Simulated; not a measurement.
# RbMnF₃: exchange against distance

RbMnF₃ in the cubic space group Pm3̄m, a = 4.232 Å. The couplings belong to the antiferromagnetic state, computed with LDA+U (a plane-wave cutoff of 420 eV and 3 × 6 × 6 k-points for the magnetic cell of 10 atoms), with U = 4 eV on Mn d; the moments are 4.20 μB on Mn, counted near the atoms alone. They come from small turns of the moments, whose directions were held while everything else could respond. Energies follow E = −Σ J(ij) e(i)·e(j) over all i ≠ j (each pair enters twice) with unit vectors e; J > 0 favours parallel moments.

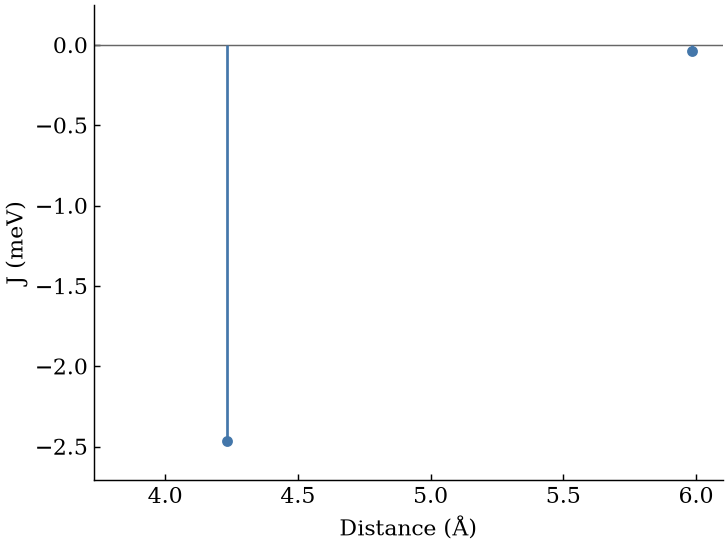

Pairs Mn–Mn at 4.23 Å (6 neighbours) have the strongest coupling: −2.46 meV, which favours antiparallel moments. No pair farther apart than 4.23 Å has more than a tenth of the largest coupling. As a check, the couplings were set against total energies of other collinear orders: the costliest of the three lies 30.5 meV a magnetic atom above this state in self-consistent runs, and 29.6 meV by the couplings. The measured Néel temperature is about 83.5 K (arXiv:2110.13026). The cell is a computed one from the Materials Project, not a measured one.

Run times and hardware (LDA+U, spin-polarised, RbMnF3, cutoff 420 eV), all on 4 threads of Arm Neoverse V1, shared host:

| run | atoms | k-mesh | wall time |
| --- | --- | --- | --- |
| SCF | 5 | 6×6×6 | 2.4 s |
| SCF | 10 | 6×6×3 | 5.5 s |
| SCF | 10 | 6×3×6 | 5.7 s |
| SCF, exchange couplings and bands, from a saved state | 10 | 3×6×6 | 3.2 min |

Each time is that of one step. Some steps read the files of earlier runs, which need not all be listed here.
